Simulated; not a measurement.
# MoS₂: two normal modes frozen in, part 3 of 4

Aim: map the energy of MoS2 (R3m, No. 160; 3 atoms in the cell) over two coordinates, and find its wells, ridges and stiffness.

DFT PBEsol+D3(BJ), scalar-relativistic, plane waves, PAW. Earlier steps stand in the parts before.

## (5) Relaxation repeated

The input, input.yaml:

```yaml
crystal:
  lattice:
    - [1.5578594051, 0.8994305469, 5.7856907587]
    - [-1.5578594051, 0.8994305469, 5.7856907587]
    - [0.0, -1.7988610938, 5.7856907587]
  atoms:
    - { symbol: Mo, position: [3.88841e-05, 3.88841e-05, 3.88841e-05] }
    - { symbol: S, position: [0.7564687526, 0.7564687526, 0.7564687526] }
    - { symbol: S, position: [0.5767923634, 0.5767923634, 0.5767923634] }
basis:
  ecutwfc: 420
kpoints:
  mp_grid: { grid: [15, 15, 15] }
hamiltonian:
  xc: pbesol
  pseudopotentials: { kind: paw, paw: { folder: soft_1 } }
  dispersion: d3bj
scf:
  occupations: { method: gaussian, width: 0.02 }
output:
  forces: true
  stress: true
  eigenvalues: true
relax:
  adjacent_minimum: "off"
  f_tol: 0.005
  max_steps: 80
  cell: { stress_tol: 0.05 }
```

Launch:

```sh
> dft run input.yaml --threads 1 --pin off --max-ram 2048MiB --backend cpu --events-out ev --progress --plain --runs-dir out
```

Log:

```text
Warning: <dir> the record states the generating functional pbe (its physics header spells it `PBE`), which answers neither for hamiltonian.xc's functional nor for the pbesol family's — results may be inconsistent (PPs are generated against a specific XC)
Warning: <dir> the record states the generating functional pbe (its physics header spells it `PBE`), which answers neither for hamiltonian.xc's functional nor for the pbesol family's — results may be inconsistent (PPs are generated against a specific XC)
Warning: RAYON_NUM_THREADS=1 ignored (pool sized by the plan → 1); use --threads N
basis.fft_grid_basis auto: the FFT boxes are laid along the combinations [[1, 0, -1], [0, 1, -1], [0, 0, 1]] of the cell's own vectors, 3.116, 3.116 and 6.059 Å long. The dense box has 24×24×45 points. Along the cell's own vectors, as sized, it would have 45×45×45, 3.52 times as many. Of the 6 symmetry operations that the crystal satisfies within crystal.symmetry.tolerance (time reversal apart; of a slab, those that keep its plane) the dense box along the cell's own vectors carries 6, and the one as laid loses 4 of those. basis.fft_grid_basis: typed keeps the cell's own vectors: state it where this run's energies or levels are differenced outside the engine with another run's, or held beside a run that keeps those vectors.
[... 7 set-up lines as earlier in the session ...]
Crystal: 3 atoms, lattice volume = 48.641 Å³
Basis set: ecut = 420 eV, 955 PW (Γ), FFT grids on a1−a3, a2−a3, a3, exchange–correlation on 48×48×90 points (8 copies of the dense FFT grid, shifted against one another)
Bands: 17, of which v1, the nominal top of the filled ones, is band 13 counted from 1 (12 counted from 0)
[... 2 set-up lines as earlier in the session ...]
k-points: 344 of 3375 (time reversal used)
[... 10 set-up lines as earlier in the session ...]
SCF iter   1: F=—  HF=-6672.168476 eV  |F-HF|=—  |Δ(HF+E_count)|=         —  Δρ=6.17e-2  dr2=2.33e0  ethr=3.10e-3  ⟨swp⟩=6.3  Hψ=35970  notcnv=0
preconditioner: auto → none  [insulator: Δε(μ)=0.390 eV  Ē_g=8.766 eV  σ=0.020 eV  W_gap=1.00  n_scr=16 (ndim 8)  ℏωp=22.6 eV  f_vac=0.000  D(μ)=0.00/eV (n_scr^D=0)  ε∞_Penn≈7.6]
SCF iter   2: F=—  HF=-6671.459148 eV  |F-HF|=—  |Δ(HF+E_count)|=   7.09e-1  Δρ=2.55e-2  dr2=5.37e-1  ethr=3.10e-3  ⟨swp⟩=3.1  Hψ=15185  notcnv=0
SCF iter   3: F=—  HF=-6671.380097 eV  |F-HF|=—  |Δ(HF+E_count)|=   7.91e-2  Δρ=1.37e-2  dr2=7.85e-2  ethr=2.06e-3  ⟨swp⟩=2.4  Hψ=8794  notcnv=0
SCF iter   4: F=—  HF=-6671.366013 eV  |F-HF|=—  |Δ(HF+E_count)|=   1.41e-2  Δρ=2.58e-3  dr2=4.30e-3  ethr=3.02e-4  ⟨swp⟩=2.4  Hψ=9447  notcnv=0
SCF iter   5: F=—  HF=-6671.365324 eV  |F-HF|=—  |Δ(HF+E_count)|=   6.89e-4  Δρ=3.25e-4  dr2=4.00e-5  ethr=1.66e-5  ⟨swp⟩=2.5  Hψ=10237  notcnv=0
SCF iter   6: F=—  HF=-6671.365333 eV  |F-HF|=—  |Δ(HF+E_count)|=   8.69e-6  Δρ=6.37e-5  dr2=2.14e-6  ethr=1.54e-7  ⟨swp⟩=2.4  Hψ=10278  notcnv=0
SCF iter   7: F=-6671.365333 eV  HF=-6671.365333 eV  |F-HF|=1.41e-8  |Δ(HF+E_count)|=   2.18e-7  Δρ=8.64e-6  dr2=3.11e-8  ethr=3.85e-10  ⟨swp⟩=6.1  Hψ=34596  notcnv=0
SCF 1 converged in 7 iterations: F = -6671.365333 eV  dr2 = 3.11e-8
relax step   1: F+E_penalty+E_count = -6671.36533259 eV  Δ(F+E_penalty+E_count) = +0.000e0 eV  max|allowed force component| = 2.699e-4 eV/Å  Δτ_max = 0.0000 Å  P = +0.002 GPa  Ω = 48.641 Å³  (7 SCF iters, dr2 threshold 1.00e-7 eV, accepted)
[... 2 set-up lines as earlier in the session ...]
iter 1 solved again at ethr=9.95e-7 eV; its pass at ethr=3.10e-3 eV (dr2=2.59e-4 eV) is discarded
SCF iter   1: F=—  HF=-6671.365333 eV  |F-HF|=—  |Δ(HF+E_count)|=         —  Δρ=9.88e-6  dr2=6.64e-8  ethr=9.95e-7  ⟨swp⟩=3.2  Hψ=52283  notcnv=0
eigensolver tolerance schedule: the retry pair's looser diagonalisation over-reported the residual by 3892.12 of it (diagonalisation noise at an unbounded share of the residual, at the tolerance the schedule requests for it); recorded, not acted on — ethr = c·dr2/N_el stays at c = 1.0e-1
preconditioner: auto → none  [insulator: Δε(μ)=0.525 eV  Ē_g=8.409 eV  σ=0.020 eV  W_gap=1.00  n_scr=16 (ndim 8)  ℏωp=22.6 eV  f_vac=0.001  D(μ)=0.00/eV (n_scr^D=0)  ε∞_Penn≈8.2]
SCF iter   2: F=—  HF=-6671.365333 eV  |F-HF|=—  |Δ(HF+E_count)|=   1.11e-7  Δρ=6.82e-6  dr2=3.40e-8  ethr=2.56e-10  ⟨swp⟩=4.1  Hψ=14214  notcnv=0
SCF iter   3: F=—  HF=-6671.365333 eV  |F-HF|=—  |Δ(HF+E_count)|=   8.45e-9  Δρ=3.88e-6  dr2=4.35e-9  ethr=1.31e-10  ⟨swp⟩=2.0  Hψ=8102  notcnv=0
SCF iter   4: F=—  HF=-6671.365333 eV  |F-HF|=—  |Δ(HF+E_count)|=   1.59e-9  Δρ=2.04e-6  dr2=3.45e-9  ethr=1.67e-11  ⟨swp⟩=3.2  Hψ=12390  notcnv=0
SCF iter   5: F=—  HF=-6671.365333 eV  |F-HF|=—  |Δ(HF+E_count)|=  8.34e-10  Δρ=1.05e-6  dr2=9.81e-10  ethr=1.33e-11  ⟨swp⟩=1.9  Hψ=7433  notcnv=0
SCF iter   6: F=—  HF=-6671.365333 eV  |F-HF|=—  |Δ(HF+E_count)|=  2.66e-10  Δρ=2.30e-7  dr2=3.76e-11  ethr=3.77e-12  ⟨swp⟩=2.1  Hψ=8306  notcnv=0
SCF iter   7: F=-6671.365333 eV  HF=-6671.365333 eV  |F-HF|=5.46e-12  |Δ(HF+E_count)|=  1.18e-11  Δρ=9.40e-8  dr2=6.14e-12  ethr=1.00e-12  ⟨swp⟩=7.9  Hψ=32888  notcnv=0
SCF 2 converged in 7 iterations: F = -6671.365333 eV  dr2 = 6.14e-12
relax step   2: F+E_penalty+E_count = -6671.36533261 eV  Δ(F+E_penalty+E_count) = -1.505e-8 eV  max|allowed force component| = 2.666e-4 eV/Å  Δτ_max = 0.0000 Å  P = +0.002 GPa  Ω = 48.641 Å³  stress off target by 2.11e-3 GPa  SCF on the basis re-selected at this cell (its energy is not comparable with the rows above)  (7 SCF iters)
basis re-selected at this cell: Δ(F+E_penalty+E_count) = -1.505e-8 eV, ΔP = -0.000 GPa vs the last step (what re-selecting the basis moved, of the pressure what is left beyond the Pulay correction that the steps carried, after the strain that the cell walked since its last selection, with what the two solves' SCF thresholds leave and, on support functions, any second-order correction that the steps lacked; it is no measure of the basis error at this ecutwfc). This SCF's stress stands 2.11e-3 GPa from its target on what of the cell is left free (relax.cell.stress_tol is 5.00e-2 GPa) and its largest allowed force component is 2.67e-4 eV/Å (relax.f_tol is 5.00e-3 eV/Å): within both
SCF converged after 7 iterations
Free energy (F): -6671.365333 eV
Harris-Foulkes:  -6671.365333 eV  (|F-HF|=5.46e-12)
Internal energy: -6671.365333 eV  (E = F + TS)
E sigma→0 (E₀):  -6671.365333 eV
Fermi energy:    13.003925 eV
--- Per-component energies (eV) ---
  E_band       = -117.733325
  E_kinetic    = 637.284087
  E_local      = -1711.031268  (includes V_loc(G=0)·N_el)
  E_nonlocal   = 219.395963
  E_hartree    = 651.794657
  E_xc         = -353.118417
  E_vxc        = -386.916303  (∫ρ·V_xc dr)
  E_paw        = -4338.790270  (= ΣΔE_a)
  E_vpaw       = -180.055181  (= ΣTr[D̂ρ^β])
  E_aug_tail   = 0.000041  (compensation charges beyond the density's cutoff)
  E_ewald      = -1776.015774
  E_disp       = -1.217550  (pairwise vdW)
  E_core_change = 0.333199  (= ΣΔE_core)
  E_smearing   = -0.000000  (= −TS)
  E_closure    = 0.000000  (closes the sum)
  Σ components = -6671.365333   (vs F -6671.365333, Δ=0.00e0)
--- Forces (eV/Å), atoms counted from 1 ---
  atom   1  Mo     0.00000000    -0.00000000     0.00008774
  atom   2  S      0.00000000     0.00000000     0.00017889
  atom   3  S      0.00000000    -0.00000000    -0.00026663
  max |Σ_I F_I| component: 3.59e-9 eV/Å
--- Stress (GPa, compression-positive) ---
        0.002113       0.000000       0.000000
        0.000000       0.002113      -0.000000
        0.000000      -0.000000       0.002066
  P = ⅓ Tr σ = 0.0021 GPa (0.021 kbar)
--- Band table (eV; the first three rows and the last of 344) ---
  k-point 0: bands = ["-48.9162", "-23.1452", "-22.8446", "-22.8446", "-2.9410", "-0.8379", "4.9873", "9.1358", "9.1358", "10.2576", "10.2576", "11.0424", "11.8151", "14.5409", "14.5409", "15.0878", "15.0878"]
  k-point 1: bands = ["-48.9141", "-23.1410", "-22.8657", "-22.8493", "-2.8654", "-0.8190", "5.0765", "8.9743", "9.2139", "10.0171", "10.1357", "11.0447", "11.8614", "14.4984", "14.6536", "14.8342", "15.0211"]
  k-point 2: bands = ["-48.9079", "-23.1292", "-22.9248", "-22.8627", "-2.6453", "-0.7636", "5.3226", "8.5637", "9.4382", "9.4713", "9.8287", "11.0509", "11.7297", "14.2484", "14.6281", "14.7703", "15.0051"]
  k-point 343: bands = ["-48.9141", "-23.1413", "-22.8657", "-22.8493", "-2.3008", "-1.7132", "6.7208", "8.3139", "8.9331", "9.1749", "10.2090", "10.3665", "12.5514", "14.6274", "14.6616", "14.7835", "14.9316"]
--- Relaxed structure (1 steps of the walk, 1 accepted, 1 SCFs on fresh bases) ---
  F+E_penalty+E_count = -6671.36533261 eV   max|allowed force component| = 2.666e-4 eV/Å   (the final SCF, on the basis selected at the relaxed cell)
  cell:  # Å, volume = 48.6410 Å³
    - [1.5578594051051313, 0.8994305468970375, 5.7856907587]
    - [-1.5578594051051313, 0.8994305468970375, 5.7856907587]
    - [0.0, -1.798861093794075, 5.7856907587]
  atoms:
    - { symbol: Mo, position: [3.888410000000001e-5, 3.888410000000001e-5, 3.888410000000001e-5] }
    - { symbol: S, position: [0.7564687526000001, 0.7564687526000001, 0.7564687526000001] }
    - { symbol: S, position: [0.5767923634000001, 0.5767923634000001, 0.5767923634000001] }
```

Wall time 2.1 min (1 thread of Arm Neoverse N1, shared host); peak memory 0.57 GiB.

Step by step:

| step | E - E(step 1) (eV/cell) | largest force component (eV/Å) | pressure (GPa) | volume (Å³) |
| --- | --- | --- | --- | --- |
| 1 | 0.0000 | 0.0003 | 0.00 | 48.64 |
| 2 | 0.0000 | 0.0003 | 0.00 | 48.64 |

Step 1 is the start. Step 2 repeats the geometry before it on a plane-wave basis chosen anew for that cell, so its energy need not be comparable with the rows above.

Lengths and angles in the start's conventional setting:

|  | before | after | change |
| --- | --- | --- | --- |
| a (Å) | 3.116 | 3.116 | 0.0 % |
| b (Å) | 3.116 | 3.116 | 0.0 % |
| c (Å) | 17.357 | 17.357 | 0.0 % |
| volume (Å³/atom) | 16.21 | 16.21 | 0.0 % |
| shortest distance (Å) | 2.380 | 2.380 | 0.0 % |
| space group (0.01 Å) | R3m | R3m | same |

Forces and stress were held to the start's 6 operations: a distortion of lower symmetry was not tested.

## (6) The zero of the map

input.yaml, as its differences from that of step 5:

```diff
@@ -12,3 +12,3 @@
 kpoints:
-  mp_grid: { grid: [15, 15, 15] }
+  mp_grid: { grid: [12, 12, 12] }
 hamiltonian:
@@ -18,3 +18,3 @@
 scf:
-  occupations: { method: gaussian, width: 0.02 }
+  occupations: { method: gaussian, width: 0.05 }
 output:
@@ -23,6 +23 @@
   eigenvalues: true
-relax:
-  adjacent_minimum: "off"
-  f_tol: 0.005
-  max_steps: 80
-  cell: { stress_tol: 0.05 }
```

Launch:

```sh
> dft run input.yaml --threads 1 --pin off --max-ram 2048MiB --backend cpu --events-out ev --progress --plain --runs-dir out
```

Log (excerpt; [...] marks lines left out):

```text
Warning: <dir> the record states the generating functional pbe (its physics header spells it `PBE`), which answers neither for hamiltonian.xc's functional nor for the pbesol family's — results may be inconsistent (PPs are generated against a specific XC)
[...]
Warning: RAYON_NUM_THREADS=1 ignored (pool sized by the plan → 1); use --threads N
[...]
[... 4 set-up lines as earlier in the session ...]
[...]
  atom   1  Mo     0.00000000    -0.00000000     0.00010468
  atom   2  S      0.00000000     0.00000000     0.00018280
  atom   3  S      0.00000000    -0.00000000    -0.00027989
[...]
--- Stress (GPa, compression-positive) ---
        0.002599       0.000000       0.000000
        0.000000       0.002599      -0.000000
        0.000000      -0.000000       0.002138
  P = ⅓ Tr σ = 0.0024 GPa (0.024 kbar)
--- Band table (eV; the first three rows and the last of 189) ---
  k-point 0: bands = ["-48.9162", "-23.1453", "-22.8445", "-22.8445", "-2.9410", "-0.8379", "4.9873", "9.1359", "9.1359", "10.2576", "10.2576", "11.0424", "11.8151", "14.5409", "14.5409", "15.0878", "15.0878"]
[...]
```

It took 28 s on 1 thread of Arm Neoverse N1, shared host; peak memory 0.43 GiB.

## (7) The same system, input altered

input.yaml, as its differences from that of step 6:

```diff
@@ -19,5 +19,6 @@
   occupations: { method: gaussian, width: 0.05 }
+  max_iter: "yes please"
 output:
   forces: true
+  eigenvalues: true
   stress: true
-  eigenvalues: true
```

Launch:

```sh
> dft run input.yaml --threads 1 --pin off --max-ram 2048MiB --backend cpu --events-out ev --progress --plain --runs-dir out
```

Log:

```text
Error: YAML parse error: error: line 20 column 13: invalid u64
  --> <input>:20:13
   |
18 | scf:
19 |   occupations: { method: gaussian, width: 0.05 }
20 |   max_iter: "yes please"
   |             ^ invalid u64
21 | output:
22 |   forces: true
   |
```

Wall time 0.04 s (1 thread of Arm Neoverse N1, shared host); peak memory 0.022 GiB.

## (8) What went wrong

Nothing was computed: the input was turned down at the start. Its message: «line 20 column 13: invalid u64»

The suspect setting: scf.max_iter is yes please. A value is not one that its key takes.

The cure: delete scf.max_iter (the default then holds).

## (9) Normal modes

input.yaml, as its differences from that of step 6:

```diff
@@ -20,4 +20,8 @@
 output:
-  forces: true
-  stress: true
   eigenvalues: true
+phonons:
+  method: fd
+  supercell: [1, 1, 1]
+  amplitude: 0.02
+  eigenvectors: true
+  dielectric: false
```

Launch:

```sh
> dft run input.yaml --threads 1 --pin off --max-ram 2048MiB --backend cpu --events-out ev --progress --plain --runs-dir out
```

Log (excerpt; [...] marks lines left out):

```text
Warning: <dir> the record states the generating functional pbe (its physics header spells it `PBE`), which answers neither for hamiltonian.xc's functional nor for the pbesol family's — results may be inconsistent (PPs are generated against a specific XC)
[...]
Warning: RAYON_NUM_THREADS=1 ignored (pool sized by the plan → 1); use --threads N
[...]
[... 4 set-up lines as earlier in the session ...]
[...]
  largest component of a force at the reference: 2.8e-4 eV/Å
  ASR residual per site (eV/Å²): 3.34e-3 1.12e-3 2.20e-3
  Γ frequencies (cm⁻¹): 0.00 0.00 0.00 296.68 296.68 390.14 390.14 421.87 471.72
  density of states and harmonic sums: on the 23×23×23 q-mesh, interpolated from the force constants of a 1×1×1 supercell (no non-analytic term)
  largest difference from the sums on the solved wave vectors: F 3.90e-1 eV, S 6.48e-4 and C_V 2.58e-4 eV/K
[...]
```

Wall time 6.2 min (1 thread of Arm Neoverse N1, shared host); peak memory 0.76 GiB.

The modes, lowest first (cm⁻¹, without the LO–TO term): 1: 0, 2: 0, 3: 0, 4: 297, 5: 297, 6: 390, 7: 390, 8: 422, 9: 472. Three modes near zero are the rigid translations.

## (10) Setting up the map

The energy is mapped over two normal modes frozen in (zone-centre modes of the cell shown).

First coordinate, amplitude of mode 4 (297 cm⁻¹), largest displacement: 5 values from −0.076 Å. Second coordinate, amplitude of mode 6 (390 cm⁻¹), largest displacement: 5 values from −0.06 Å.

Nothing else is relaxed (the cell and all other modes fixed). Energies count from the relaxed high-symmetry cell. Points are written as (first, second).

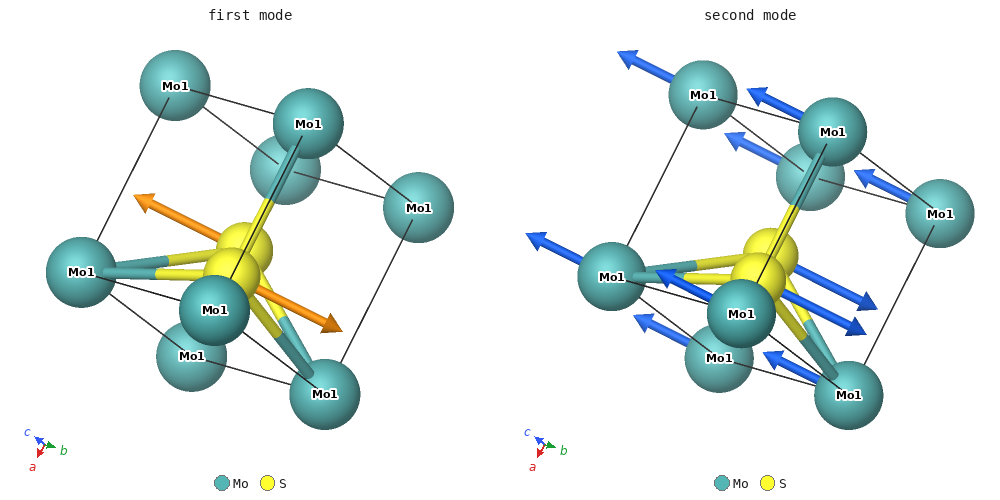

The reference structure; its two panels give the patterns of the first and the second mode as arrows.

Displacement patterns for an amplitude of 1 (Å):

```tsv
atom	x1	y1	z1	x2	y2	z2
Mo1	-0.001	0.002	0.000	0.332	-0.575	0.000
S2	-0.496	0.860	0.000	-0.500	0.866	0.000
S3	0.500	-0.866	0.000	-0.494	0.856	0.000
```

Of the runs on the grid, 7 are shown in the steps below; the others differ only in the two coordinates.

## (11) The run at (0.000 Å, −0.06 Å)

The input, input.yaml:

```yaml
crystal:
  lattice:
    - [1.5578594051, 0.8994305469, 5.7856907587]
    - [-1.5578594051, 0.8994305469, 5.7856907587]
    - [0.0, -1.7988610938, 5.7856907587]
  atoms:
    - { symbol: Mo, position: [3.88841e-05, 0.0128307855, -0.0127530173] }
    - { symbol: S, position: [0.7564687526, 0.7372115591, 0.7757259461] }
    - { symbol: S, position: [0.5767923634, 0.5577656224, 0.5958191044] }
basis:
  ecutwfc: 420
kpoints:
  mp_grid: { grid: [12, 12, 12] }
hamiltonian:
  xc: pbesol
  pseudopotentials: { kind: paw, paw: { folder: soft_1 } }
  dispersion: d3bj
scf:
  occupations: { method: gaussian, width: 0.05 }
output:
  forces: true
  stress: true
  eigenvalues: true
```

Launch:

```sh
> dft run input.yaml --threads 1 --pin off --max-ram 2048MiB --backend cpu --events-out ev --progress --plain --runs-dir out
```

Log (excerpt; [...] marks lines left out):

```text
Warning: <dir> the record states the generating functional pbe (its physics header spells it `PBE`), which answers neither for hamiltonian.xc's functional nor for the pbesol family's — results may be inconsistent (PPs are generated against a specific XC)
[...]
Warning: RAYON_NUM_THREADS=1 ignored (pool sized by the plan → 1); use --threads N
[...]
[... 4 set-up lines as earlier in the session ...]
[...]
--- Forces (eV/Å), atoms counted from 1 ---
  atom   1  Mo     1.10933624    -1.81149251    -0.00077658
  atom   2  S     -0.56033599     0.91032467     0.12735122
  atom   3  S     -0.54899972     0.90115831    -0.12656555
[...]
--- Stress (GPa, compression-positive) ---
        2.667068      -1.190150       0.010274
       -1.190150      -1.724491      -0.006690
        0.010274      -0.006691       1.226251
  P = ⅓ Tr σ = 0.7229 GPa (7.229 kbar)
--- Band table (eV; the first three rows and the last of 868) ---
  k-point 0: bands = ["-48.9120", "-23.1514", "-22.8609", "-22.8201", "-2.9429", "-0.8385", "4.9855", "9.0395", "9.2588", "9.8158", "10.7248", "11.0331", "11.8177", "14.0319", "14.7911", "15.0717", "15.2501"]
[...]
```

Wall time 2.1 min (1 thread of Arm Neoverse N1, shared host); peak memory 0.91 GiB.

On the map this point reads 106 meV.

## (12) Grid point (−0.038 Å, −0.06 Å)

input.yaml, as its differences from that of step 11:

```diff
@@ -6,5 +6,5 @@
   atoms:
-    - { symbol: Mo, position: [3.88841e-05, 0.0128307855, -0.0127530173] }
-    - { symbol: S, position: [0.7564687526, 0.7372115591, 0.7757259461] }
-    - { symbol: S, position: [0.5767923634, 0.5577656224, 0.5958191044] }
+    - { symbol: Mo, position: [3.88841e-05, 0.0128014827, -0.0127237145] }
+    - { symbol: S, position: [0.7564687526, 0.7251030348, 0.7878344704] }
+    - { symbol: S, position: [0.5767923634, 0.5699618449, 0.5836228819] }
 basis:
```

Launch:

```sh
> dft run input.yaml --threads 1 --pin off --max-ram 2048MiB --backend cpu --events-out ev --progress --plain --runs-dir out
```

Log (excerpt; [...] marks lines left out):

```text
Warning: <dir> the record states the generating functional pbe (its physics header spells it `PBE`), which answers neither for hamiltonian.xc's functional nor for the pbesol family's — results may be inconsistent (PPs are generated against a specific XC)
[...]
Warning: RAYON_NUM_THREADS=1 ignored (pool sized by the plan → 1); use --threads N
[...]
[... 4 set-up lines as earlier in the session ...]
[...]
--- Forces (eV/Å), atoms counted from 1 ---
  atom   1  Mo     1.12943577    -1.79442021    -0.17814348
  atom   2  S     -0.81643538     1.20997354     0.23244998
  atom   3  S     -0.31299751     0.58443466    -0.05429450
[...]
--- Stress (GPa, compression-positive) ---
        2.644232      -1.140919      -2.323895
       -1.140919      -1.591917       2.758342
       -2.323894       2.758341       1.434902
  P = ⅓ Tr σ = 0.8291 GPa (8.291 kbar)
--- Band table (eV; the first three rows and the last of 868) ---
  k-point 0: bands = ["-48.9112", "-23.1517", "-22.8604", "-22.8193", "-2.9431", "-0.8383", "4.9858", "9.0408", "9.2505", "9.8220", "10.7103", "11.0391", "11.8236", "14.0141", "14.7402", "15.1157", "15.2735"]
[...]
```

Wall time 2.2 min (1 thread of Arm Neoverse N1, shared host); peak memory 0.91 GiB.

On the map this point reads 121 meV.

## (13) Grid point (−0.038 Å, 0.00 Å)

input.yaml, as its differences from that of step 12:

```diff
@@ -6,5 +6,5 @@
   atoms:
-    - { symbol: Mo, position: [3.88841e-05, 0.0128014827, -0.0127237145] }
-    - { symbol: S, position: [0.7564687526, 0.7251030348, 0.7878344704] }
-    - { symbol: S, position: [0.5767923634, 0.5699618449, 0.5836228819] }
+    - { symbol: Mo, position: [3.88841e-05, 9.5813e-06, 6.81869e-05] }
+    - { symbol: S, position: [0.7564687526, 0.7443602283, 0.7685772769] }
+    - { symbol: S, position: [0.5767923634, 0.5889885859, 0.5645961409] }
 basis:
```

Launch:

```sh
> dft run input.yaml --threads 1 --pin off --max-ram 2048MiB --backend cpu --events-out ev --progress --plain --runs-dir out
```

Log (excerpt; [...] marks lines left out):

```text
Warning: <dir> the record states the generating functional pbe (its physics header spells it `PBE`), which answers neither for hamiltonian.xc's functional nor for the pbesol family's — results may be inconsistent (PPs are generated against a specific XC)
[...]
Warning: RAYON_NUM_THREADS=1 ignored (pool sized by the plan → 1); use --threads N
[...]
[... 4 set-up lines as earlier in the session ...]
[...]
  atom   1  Mo     0.01870087     0.01364425     0.00074877
  atom   2  S     -0.20459818     0.33384919     0.01679485
  atom   3  S      0.18589677    -0.34749484    -0.01753559
[...]
--- Stress (GPa, compression-positive) ---
       -0.015392       0.046824      -1.808330
        0.046824       0.135252       3.098948
       -1.808330       3.098947       0.207164
  P = ⅓ Tr σ = 0.1090 GPa (1.090 kbar)
--- Band table (eV; the first three rows and the last of 868) ---
  k-point 0: bands = ["-48.9156", "-23.1457", "-22.8444", "-22.8439", "-2.9413", "-0.8378", "4.9874", "9.1295", "9.1367", "10.2440", "10.2609", "11.0514", "11.8193", "14.5253", "14.5282", "15.0969", "15.1020"]
[...]
```

It took 2.1 min on 1 thread of Arm Neoverse N1, shared host; peak memory 0.91 GiB.

Energy on the map's scale: 15 meV.

(Part 3 of 4 ends here.)
